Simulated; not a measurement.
# BP (F-43m): Pb_B, q = 0

How does the lattice of BP (F-43m) respond to Pb_B at charge 0, and which states lie at the filling edge? The model is a cell of 54 host atoms with 1 B taken out and 1 Pb put in.

Program: an electronic-structure code. Level of theory: plane-wave PAW DFT, r2SCAN; relaxation and single points of a defect supercell. Results are calculated unless marked as measured.

## Step 1: Starting point

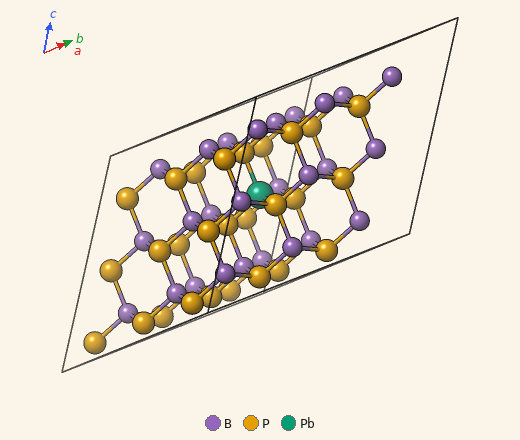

Start, viewed from a free direction; boron purple, phosphorus orange, lead teal.

The cell holds 54 atoms: 26 B, 27 P and 1 Pb. Cell: a = 9.623 Å, b = 9.623 Å, c = 9.623 Å, α = 60.0°, β = 60.0°, γ = 60.0°. It derives from BP (space group F-43m). Nearest the centre at fractional (0.667, 0.333, 0.667): Pb47 at 0.00 Å, P22 at 1.96 Å, P40 at 1.96 Å, P24 at 1.96 Å, P28 at 1.96 Å, B41 at 3.21 Å, B35 at 3.21 Å, B29 at 3.21 Å.

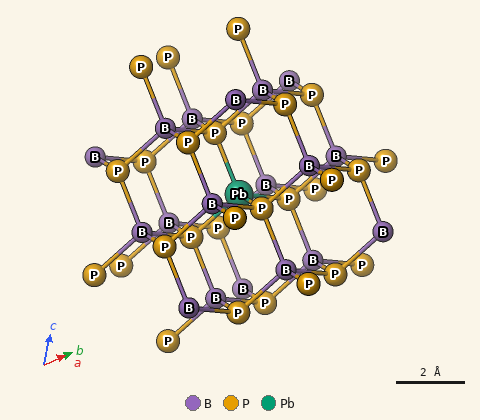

The atoms within 5 Å of the centre.

As a file:

```xyz
54
Lattice="0.0000 6.8046 6.8046 6.8046 0.0000 6.8046 6.8046 6.8046 0.0000" Properties=species:S:1:pos:R:3 pbc="T T T"
B     0.0000    0.0000    0.0000
P     3.4023    3.4023    3.4023
B     2.2682    2.2682    0.0000
P     5.6705    5.6705    3.4023
B     4.5364    4.5364    0.0000
P     7.9386    7.9386    3.4023
B     2.2682    0.0000    2.2682
P     5.6705    3.4023    5.6705
B     4.5364    2.2682    2.2682
P     7.9386    5.6705    5.6705
B     6.8046    4.5364    2.2682
P    10.2068    7.9386    5.6705
B     4.5364    0.0000    4.5364
P     7.9386    3.4023    7.9386
B     6.8046    2.2682    4.5364
P    10.2068    5.6705    7.9386
B     9.0727    4.5364    4.5364
P    12.4750    7.9386    7.9386
B     0.0000    2.2682    2.2682
P     3.4023    5.6705    5.6705
B     2.2682    4.5364    2.2682
P     5.6705    7.9386    5.6705
B     4.5364    6.8046    2.2682
P     7.9386   10.2068    5.6705
B     2.2682    2.2682    4.5364
P     5.6705    5.6705    7.9386
B     4.5364    4.5364    4.5364
P     7.9386    7.9386    7.9386
B     6.8046    6.8046    4.5364
P    10.2068   10.2068    7.9386
B     4.5364    2.2682    6.8046
P     7.9386    5.6705   10.2068
B     6.8046    4.5364    6.8046
P    10.2068    7.9386   10.2068
B     9.0727    6.8046    6.8046
P    12.4750   10.2068   10.2068
B     0.0000    4.5364    4.5364
P     3.4023    7.9386    7.9386
B     2.2682    6.8046    4.5364
P     5.6705   10.2068    7.9386
B     4.5364    9.0727    4.5364
P     7.9386   12.4750    7.9386
B     2.2682    4.5364    6.8046
P     5.6705    7.9386   10.2068
B     4.5364    6.8046    6.8046
P     7.9386   10.2068   10.2068
Pb    6.8046    9.0727    6.8046
P    10.2068   12.4750   10.2068
B     4.5364    4.5364    9.0727
P     7.9386    7.9386   12.4750
B     6.8046    6.8046    9.0727
P    10.2068   10.2068   12.4750
B     9.0727    9.0727    9.0727
P    12.4750   12.4750   12.4750
```

The host's dielectric constants go in as inputs: 9.31 for the electrons alone, 9.42 with the ions, computed on the host (DFPT, PBEsol, on the r2SCAN cell), and a cell off the functional's own equilibrium shifts the ionic part.

The cell's shortest repeat is 9.6 Å.

The run is spin-polarised, with the moment locked to 1 μB.

## Step 2: Geometry, r2SCAN

Each atom starts 0.05 Å or so off its site in a random direction: a symmetric start keeps its symmetry, and would miss off-centre moves and Jahn–Teller distortions. Forces are taken on a 2×2×2 shifted mesh. The electron count is odd, so at least one spin is unpaired; this run locks the moment at 1 μB.

Contents of q0_M1.relax/input.yaml:

```yaml
crystal:
  lattice:
    - [0.0, 2.26818541, 2.26818541]
    - [2.26818541, 0.0, 2.26818541]
    - [2.26818541, 2.26818541, 0.0]
  atoms:
    - { symbol: B, position: [0.0, 0.0, 0.0] }
    - { symbol: P, position: [0.75, 0.75, 0.75] }
  supercell: [3, 3, 3]
  defects: [{ substitution: { at: 46, symbol: Pb } }]
basis:
  ecutwfc: 500
  xc_grid: 2
hamiltonian:
  xc: r2scan
  pseudopotentials: { kind: paw, paw: { folder: soft_1 } }
kpoints:
  mp_grid: { grid: [2, 2, 2], shift: [0.5, 0.5, 0.5] }
magnetization:
  spin_polarized: true
  initial_magnetization: 1
  spin_locking: { lock_magnetization: hard }
scf:
  occupations: { method: fixed }
  max_iter: 60
output:
  forces: true
  charged_corrections: { epsilon: 9.31, static_epsilon: 9.42 }
relax:
  f_tol: 0.02
  max_steps: 80
  random_displacement: { amplitude: 0.05, seed: 1645 }
checkpoint:
  write: "../q0_M1.relax.run"
  compress: false
  write_wavefunctions: true
  write_every: 100000
```

Launch:

```sh
> dft run input.yaml --threads 4 --pin off --max-ram 7536MiB --backend cpu --events-out ev --progress --plain --runs-dir out
```

Numbers of over 12 decimals in the logs are rounded to 6 here.

Output:

```text
[... repeated set-up lines and file paths are left out, and long positions are rounded to six places ...]
Warning: This run holds its total moment fixed (magnetization.spin_locking.lock_magnetization: hard) and mixes its density by anderson or broyden (scf.mixing.algorithm, typed or taken by auto). [...]
Engine: dft, x86_64-unknown-linux-gnu
Pseudopotentials: kind: paw
Pseudopotential: B, paw, valence charge 3, recommended cutoff 500 eV (meta_gga), soft_1/B.paw
Pseudopotential: P, paw, valence charge 5, recommended cutoff 500 eV (meta_gga), soft_1/P.paw
Pseudopotential: Pb, paw, valence charge 14, recommended cutoff 500 eV (meta_gga), soft_1/Pb.paw
Functional definition: r2SCAN
  parameter k0 = 0.174
  parameter k1 = 0.065
  parameter a1 = 4.9479
  exchange = r2scan_x(k0 = k0, k1 = k1, a1 = a1)
  correlation = r2scan_c
Crystal: 54 atoms, lattice volume = 630.129 Å³
Basis set: ecut = 500 eV, 16049 PW (Γ), exchange–correlation on 144×144×144 points (8 copies of the dense FFT grid, shifted against one another)
Bands: 168, of which v1, the nominal top of the filled ones, is band 114 counted from 1 (113 counted from 0)
Symmetry: 1 space group operations
k-points: 4 of 8 (time reversal used)
Non-local potential: B, projectors of the file, l = 0: 2, l = 1: 2, l = 2: 1
Non-local potential: P, projectors of the file, l = 0: 2, l = 1: 2, l = 2: 1
Non-local potential: Pb, projectors of the file, l = 0: 2, l = 1: 2, l = 2: 2, l = 3: 1
PAW form: soft (Blöchl's): semilocal exchange-correlation on the pseudo side does not see the compensation charge
PAW frozen core: B, regenerated for the run's functional (the file was generated under x = pbe(κ = 0.804, μ = 0.219515), c = pbe(β = 0.066725))
PAW frozen core: P, regenerated for the run's functional (the file was generated under x = pbe(κ = 0.804, μ = 0.219515), c = pbe(β = 0.066725))
PAW frozen core: Pb, regenerated for the run's functional (the file was generated under x = pbe(κ = 0.804, μ = 0.219515), c = pbe(β = 0.066725))
PAW one-centre angular grid: B, 302 points (default); XC on 223 of its mesh's 2233 points in the sphere
PAW one-centre angular grid: P, 302 points (default); XC on 160 Gauss nodes
PAW one-centre angular grid: Pb, 590 points (default); XC on 160 Gauss nodes
Initial density: superposition of atomic densities (chi_scale 0.1, normalization cell)
Starting moments: Σ|m| = 1 μB on 54 of 54 sites
Initial wavefunctions: pseudopotential atomic-orbital guess
Functional: x = r2scan, c = r2scan; τ floored in thin density (d = 2e-4 eV/Å³)
SCF iter   1: F=—  HF=-36505.746449 eV  |F-HF|=—  |Δ(HF+E_count)|=         —  Δρ=4.27e-2 (↑4.22e-2 ↓4.27e-2)  dr2=4.98e1  dr2_τ=1.43e0  dr2_m=1.79e-3  M=1.000 μB ∫|m|=1.000 μB  β_m=1.20  ethr=3.10e-3  ⟨swp⟩=10.5  Hψ=6869  notcnv=0  defer=388
preconditioner: auto → Resta (q_TF=auto, 2.301 Å⁻¹)  ε∞=4.2  [insulator: Δε(μ)=0.079 eV  Ē_g=12.437 eV  n_scr=136 (ndim 8)  ℏωp=22.3 eV  f_vac=0.000  ε∞_Penn≈4.2]
spin=Collinear: Resta preconditioning applied to the charge; magnetization (m = ρ↑ − ρ↓) channel mixes plain (no charge-response kernel on spin).
SCF iter   2: F=—  HF=-36499.236586 eV  |F-HF|=—  |Δ(HF+E_count)|=    6.51e0  Δρ=2.94e-2 (↑2.93e-2 ↓2.94e-2)  dr2=2.22e1  dr2_τ=4.96e-2  dr2_m=5.42e-5  M=1.000 μB ∫|m|=1.006 μB  β_m=1.20  ethr=3.10e-3  ⟨swp⟩=4.1  Hψ=3087  notcnv=0  defer=385  κ⁻¹=1.0e0(r=1)
SCF iter   3: F=—  HF=-36496.058607 eV  |F-HF|=—  |Δ(HF+E_count)|=    3.18e0  Δρ=1.05e-2 (↑1.05e-2 ↓1.05e-2)  dr2=2.50e0  dr2_τ=9.85e-3  dr2_m=5.90e-5  M=1.000 μB ∫|m|=1.023 μB  β_m=1.20  ethr=3.10e-3  ⟨swp⟩=5.1  Hψ=2204  notcnv=0  defer=402  κ⁻¹=6.1e-2(r=2)
SCF iter   4: F=—  HF=-36495.896400 eV  |F-HF|=—  |Δ(HF+E_count)|=   1.62e-1  Δρ=5.26e-3 (↑5.26e-3 ↓5.22e-3)  dr2=7.26e-1  dr2_τ=2.83e-3  dr2_m=1.64e-4  M=1.000 μB ∫|m|=1.023 μB  β_m=1.20  ethr=1.10e-3  ⟨swp⟩=3.4  Hψ=1806  notcnv=0  defer=413  κ⁻¹=9.1e-3(r=3)
SCF iter   5: F=—  HF=-36495.945311 eV  |F-HF|=—  |Δ(HF+E_count)|=   4.89e-2  Δρ=2.63e-3 (↑2.34e-3 ↓2.63e-3)  dr2=1.49e-1  dr2_τ=3.45e-3  dr2_m=2.58e-4  M=1.000 μB ∫|m|=1.035 μB  β_m=1.20  ethr=3.20e-4  ⟨swp⟩=3.0  Hψ=2322  notcnv=0  defer=415  κ⁻¹=7.5e-4(r=4)
SCF iter   6: F=—  HF=-36495.909858 eV  |F-HF|=—  |Δ(HF+E_count)|=   3.55e-2  Δρ=9.73e-4 (↑9.02e-4 ↓9.73e-4)  dr2=1.45e-2  dr2_τ=2.76e-4  dr2_m=7.33e-5  M=1.000 μB ∫|m|=1.017 μB  β_m=1.20  ethr=6.55e-5  ⟨swp⟩=4.6  Hψ=2611  notcnv=0  defer=420  κ⁻¹=9.3e-5(r=5)
SCF iter   7: F=—  HF=-36495.916571 eV  |F-HF|=—  |Δ(HF+E_count)|=   6.71e-3  Δρ=4.99e-4 (↑3.85e-4 ↓4.99e-4)  dr2=5.52e-3  dr2_τ=1.64e-4  dr2_m=3.66e-5  M=1.000 μB ∫|m|=1.021 μB  β_m=1.20  ethr=6.41e-6  ⟨swp⟩=5.0  Hψ=2570  notcnv=0  defer=420  κ⁻¹=2.3e-5(r=6)
SCF iter   8: F=—  HF=-36495.915422 eV  |F-HF|=—  |Δ(HF+E_count)|=   1.15e-3  Δρ=1.65e-4 (↑1.65e-4 ↓1.54e-4)  dr2=3.86e-4  dr2_τ=4.78e-6  dr2_m=1.24e-5  M=1.000 μB ∫|m|=1.018 μB  β_m=1.20  ethr=2.43e-6  ⟨swp⟩=3.2  Hψ=2577  notcnv=0  defer=420  κ⁻¹=1.3e-5(r=7)
SCF iter   9: F=—  HF=-36495.915721 eV  |F-HF|=—  |Δ(HF+E_count)|=   3.00e-4  Δρ=8.12e-5 (↑5.72e-5 ↓8.12e-5)  dr2=1.51e-4  dr2_τ=1.95e-6  dr2_m=2.08e-6  M=1.000 μB ∫|m|=1.016 μB  β_m=1.20  ethr=1.70e-7  ⟨swp⟩=4.2  Hψ=2716  notcnv=0  defer=420  κ⁻¹=2.5e-6(r=8)
SCF iter  10: F=—  HF=-36495.915692 eV  |F-HF|=—  |Δ(HF+E_count)|=   2.92e-5  Δρ=2.41e-5 (↑2.41e-5 ↓1.84e-5)  dr2=1.02e-5  dr2_τ=3.19e-7  dr2_m=3.39e-7  M=1.000 μB ∫|m|=1.015 μB  β_m=1.20  ethr=4.41e-9  ⟨swp⟩=6.6  Hψ=6741  notcnv=0  κ⁻¹=6.2e-7(r=8)
SCF iter  11: F=—  HF=-36495.915689 eV  |F-HF|=—  |Δ(HF+E_count)|=   3.03e-6  Δρ=1.17e-5 (↑1.17e-5 ↓9.98e-6)  dr2=2.33e-6  dr2_τ=9.34e-8  dr2_m=7.07e-8  M=1.000 μB ∫|m|=1.015 μB  β_m=1.20  ethr=4.41e-9  ⟨swp⟩=5.8  Hψ=4328  notcnv=0  κ⁻¹=6.9e-7(r=8)
SCF iter  12: F=-36495.915688 eV  HF=-36495.915688 eV  |F-HF|=1.44e-7  |Δ(HF+E_count)|=   1.00e-6  Δρ=4.77e-6 (↑4.35e-6 ↓4.77e-6)  dr2=3.94e-7  dr2_τ=1.17e-8  dr2_m=3.50e-9  M=1.000 μB ∫|m|=1.016 μB  ethr=1.03e-9  ⟨swp⟩=5.2  Hψ=4219  notcnv=0
SCF 1 converged in 12 iterations: F = -36495.915688 eV  dr2 = 3.94e-7
  greatest PAW one-centre occupation: 0.974 electrons in one spin orbital (limit 2), on the Pb atom at site 46 (counted from 0), in its partial waves of l = 2
relax step   1: F+E_penalty+E_count = -36495.91568806 eV  Δ(F+E_penalty+E_count) = +0.000e0 eV  max|allowed force component| = 1.395e1 eV/Å  Δτ_max = 0.0000 Å  (12 SCF iters, dr2 threshold 1.00e-5 eV, accepted)
[... the SCF cycles and remarks between the steps are left out from here to the last step ...]
relax step   2: F+E_penalty+E_count = -36505.36068447 eV  Δ(F+E_penalty+E_count) = -9.445e0 eV  max|allowed force component| = 5.015e0 eV/Å  Δτ_max = 0.1950 Å  (7 SCF iters, dr2 threshold 1.00e-4 eV, accepted)
relax step   3: F+E_penalty+E_count = -36509.22056566 eV  Δ(F+E_penalty+E_count) = -3.860e0 eV  max|allowed force component| = 7.233e-1 eV/Å  Δτ_max = 0.2000 Å  (8 SCF iters, dr2 threshold 1.00e-4 eV, accepted)
relax step   4: F+E_penalty+E_count = -36509.35322180 eV  Δ(F+E_penalty+E_count) = -1.327e-1 eV  max|allowed force component| = 2.143e-1 eV/Å  Δτ_max = 0.0470 Å  (8 SCF iters, dr2 threshold 3.27e-5 eV, accepted)
relax step   5: F+E_penalty+E_count = -36509.35877663 eV  Δ(F+E_penalty+E_count) = -5.555e-3 eV  max|allowed force component| = 1.166e-1 eV/Å  Δτ_max = 0.0126 Å  (6 SCF iters, dr2 threshold 2.87e-6 eV, accepted)
relax step   6: F+E_penalty+E_count = -36509.36040616 eV  Δ(F+E_penalty+E_count) = -1.630e-3 eV  max|allowed force component| = 5.044e-3 eV/Å  Δτ_max = 0.0038 Å  (5 SCF iters, dr2 threshold 1.19e-6 eV, accepted)
iter 1 solved again at ethr=1.93e-10 eV; its pass at ethr=3.10e-3 eV (dr2=4.38e-7 eV) is discarded
SCF iter   1: F=—  HF=-36509.360406 eV  |F-HF|=—  |Δ(HF+E_count)|=         —  Δρ=3.88e-6 (↑3.88e-6 ↓3.77e-6)  dr2=4.38e-7  dr2_τ=2.97e-9  dr2_m=2.63e-9  M=1.000 μB ∫|m|=1.061 μB  β_m=1.20  ethr=1.93e-10  ⟨swp⟩=1.0  Hψ=3160  notcnv=0  defer=417
SCF iter   2: F=—  HF=-36509.360406 eV  |F-HF|=—  |Δ(HF+E_count)|=   5.09e-9  Δρ=2.76e-6 (↑2.76e-6 ↓2.74e-6)  dr2=2.17e-7  dr2_τ=6.37e-10  dr2_m=1.75e-10  M=1.000 μB ∫|m|=1.061 μB  β_m=1.20  ethr=1.93e-10  ⟨swp⟩=1.6  Hψ=977  notcnv=0  defer=417  κ⁻¹=1.0e0(r=1)
SCF iter   3: F=—  HF=-36509.360406 eV  |F-HF|=—  |Δ(HF+E_count)|=   2.59e-8  Δρ=1.01e-6 (↑1.01e-6 ↓1.00e-6)  dr2=2.46e-8  dr2_τ=1.73e-10  dr2_m=2.97e-10  M=1.000 μB ∫|m|=1.061 μB  β_m=1.20  ethr=4.41e-11  ⟨swp⟩=2.8  Hψ=4403  notcnv=0  κ⁻¹=3.5e-2(r=2)
SCF iter   4: F=-36509.360406 eV  HF=-36509.360406 eV  |F-HF|=6.33e-10  |Δ(HF+E_count)|=   9.50e-9  Δρ=5.47e-7 (↑5.47e-7 ↓5.20e-7)  dr2=8.11e-9  dr2_τ=4.06e-11  dr2_m=6.05e-11  M=1.000 μB ∫|m|=1.061 μB  ethr=1.09e-11  ⟨swp⟩=3.5  Hψ=2768  notcnv=0
SCF 7 converged in 4 iterations: F = -36509.360406 eV  dr2 = 8.11e-9
relax step   7: F+E_penalty+E_count = -36509.36040629 eV  Δ(F+E_penalty+E_count) = -1.257e-7 eV  max|allowed force component| = 5.146e-3 eV/Å  Δτ_max = 0.0000 Å  (4 SCF iters, accepted)
NSCF: frozen V_eff on 4 k-points
the band table was solved once a step of the walk had ended and its energy, with any forces and stress, was formed, with the checks that follow a solve (8236 applications of the Hamiltonian). They found nothing against the state; [...]
iter 1 solved again at ethr=3.58e-12 eV; its pass at ethr=3.10e-3 eV (dr2=8.13e-9 eV) is discarded
SCF iter   1: F=—  HF=-36509.360406 eV  |F-HF|=—  |Δ(HF+E_count)|=         —  Δρ=5.48e-7 (↑5.48e-7 ↓5.21e-7)  dr2=8.15e-9  dr2_τ=4.07e-11  dr2_m=6.10e-11  M=1.000 μB ∫|m|=1.061 μB  β_m=1.20  ethr=3.58e-12  ⟨swp⟩=1.0  Hψ=3760  notcnv=0
SCF iter   2: F=-36509.360406 eV  HF=-36509.360406 eV  |F-HF|=8.44e-10  |Δ(HF+E_count)|=  6.48e-10  Δρ=4.01e-7 (↑4.01e-7 ↓4.01e-7)  dr2=4.64e-9  dr2_τ=1.75e-11  dr2_m=3.76e-12  M=1.000 μB ∫|m|=1.061 μB  ethr=3.58e-12  ⟨swp⟩=3.0  Hψ=2360  notcnv=0
SCF 8 converged in 2 iterations: F = -36509.360406 eV  dr2 = 4.64e-9
NSCF: frozen V_eff on 4 k-points
the band table was solved once a step of the walk had ended and its energy, with any forces and stress, was formed, with the checks that follow a solve (5011 applications of the Hamiltonian). They found nothing against the state; [...]
SCF converged after 2 iterations
Stability not checked: this state was not tested for a lower state beside it, because the mixer in use, unlike msr1, does not test its closes by its own steps (another_mixer; see scf.mixing.algorithm and scf.lower_state_search)
Magnetization: 1.0000 μB (114.0000 up, 113.0000 down)
Absolute magnetization: 1.0512 μB (∫|ρ↑−ρ↓|, with the PAW one-centre terms)
Spin contamination: 0.0020 ħ² per cell (⟨S²⟩ above its minimum at these occupations)
Per-site moments (μB) at R_I (Å): [(0.00499782, 0.808507), (0.00448417, 0.789364), (0.00534271, 0.808777), [... 51 left out ...]
Free energy (F): -36509.360406 eV
Harris-Foulkes:  -36509.360406 eV  (|F-HF|=8.44e-10)
Internal energy: -36509.360406 eV  (E = F + TS)
E sigma→0 (E₀):  -36509.360406 eV
Fermi energy:    11.152036 (↑ 11.152036, ↓ 9.779181) eV
--- Per-component energies (eV) ---
  E_band       = 544.191258
  E_kinetic    = 3545.760404
  E_local      = -2850.445144  (includes V_loc(G=0)·N_el)
  E_nonlocal   = 1353.895682
  E_hartree    = 992.547107
  E_xc         = -2914.001244
  E_vxc        = -3069.797213  (∫ρ·V_xc dr)
  E_paw        = -27781.204331  (= ΣΔE_a)
  E_vpaw       = -563.486765  (= ΣTr[D̂ρ^β])
  E_aug_tail   = -0.000003  (compensation charges beyond the density's cutoff)
  E_vtau       = 143.169722  (kinetic-family band-sum trace: ∫τ·v_τ [+ j·A + Jᵃ·Aᵃ] dr)
  E_ewald      = -8853.945940
  E_core_change = -1.966937  (= ΣΔE_core)
  E_smearing   = -0.000000  (= −TS)
  E_closure    = 0.000000  (closes the sum)
  Σ components = -36509.360406   (vs F -36509.360406, Δ=0.00e0)
--- Forces (eV/Å), atoms counted from 1 ---
  atom   1  B     -0.00207966     0.00451763     0.00004918
  atom   2  P     -0.00014675    -0.00213464    -0.00100296
  [... 19 atoms left out ...]
  atom  22  P     -0.00053918    -0.00121560    -0.00056768
  [... 1 atom left out ...]
  atom  24  P     -0.00050460    -0.00313522     0.00027327
  atom  25  B     -0.00146444     0.00518286    -0.00048122
  [... 2 atoms left out ...]
  atom  28  P     -0.00429576     0.00371736    -0.00324111
  atom  29  B     -0.00218943     0.00219253     0.00077113
  [... 5 atoms left out ...]
  atom  35  B      0.00222678    -0.00048487     0.00283063
  [... 4 atoms left out ...]
  atom  40  P      0.00013738    -0.00204203    -0.00301692
  atom  41  B      0.00105228    -0.00066438     0.00126595
  [... 3 atoms left out ...]
  atom  45  B      0.00101301     0.00200721     0.00016722
  [... 1 atom left out ...]
  atom  47  Pb     0.00187235    -0.00052896     0.00082819
  [... 7 atoms left out ...]
  max |Σ_I F_I| component: 2.79e-3 eV/Å
--- Band table (eV; the first three rows and the last of 8) ---
  k-point 0 ↑: bands = ["-8.1300", "-8.1291", "-8.1289", "-7.7770", [... 160 left out ...] "16.1980", "16.2235", "16.2236", "17.1398"]
  k-point 1 ↑: bands = ["-8.1313", "-8.1286", "-8.1285", "-7.7772", [... 160 left out ...] "16.1395", "16.2375", "16.2561", "16.2990"]
  [... further k-points left out ...]
--- Relaxed structure (7 steps of the walk, 7 accepted, 0 SCFs on fresh bases) ---
  F+E_penalty+E_count = -36509.36040629 eV   max|allowed force component| = 5.146e-3 eV/Å
  atoms:
    - { symbol: B, position: [0.000368, -0.000481, -6.949314397077913e-5] }
    - { symbol: P, position: [0.249030, 0.250929, 0.248549] }
    [... 19 atoms left out ...]
    - { symbol: P, position: [0.566547, 0.233066, 0.566112] }
    [... 1 atom left out ...]
    - { symbol: P, position: [0.566768, 0.233281, 0.965948] }
    - { symbol: B, position: [0.327075, 0.333765, 0.005024] }
    [... 2 atoms left out ...]
    - { symbol: P, position: [0.566741, 0.632974, 0.566285] }
    - { symbol: B, position: [0.327026, 0.333718, 0.666744] }
    [... 5 atoms left out ...]
    - { symbol: B, position: [0.327080, 0.671994, 0.666781] }
    [... 4 atoms left out ...]
    - { symbol: P, position: [0.966444, 0.233275, 0.566285] }
    - { symbol: B, position: [0.667189, -0.006449, 0.666742] }
    [... 3 atoms left out ...]
    - { symbol: B, position: [0.667186, 0.333694, 0.326594] }
    [... 1 atom left out ...]
    - { symbol: Pb, position: [0.666605, 0.333116, 0.666102] }
    [... 7 atoms left out ...]
```

Wall time 3.2 min (4 threads of Intel Xeon Platinum 8559C (Emerald Rapids), shared host); peak memory 3.7 GiB.

[end of part 1 of 2]

[Logs are printed without paths, hosts, clocks, repeated set-up lines and the standing remarks that a program may print on its own settings, such as how far it seeks lower states.]

[Hosts, paths, dates, database ids (printed as entryN), source tags and the programs' standing remarks are cut or masked in the printed files.]

[A defect's name tells the site on which it was built; relaxed atoms can leave that site.]

[For some hosts the program warned that the k-mesh of the response run may be too coarse for force constants and the static dielectric constant; such warnings are not shown here.]
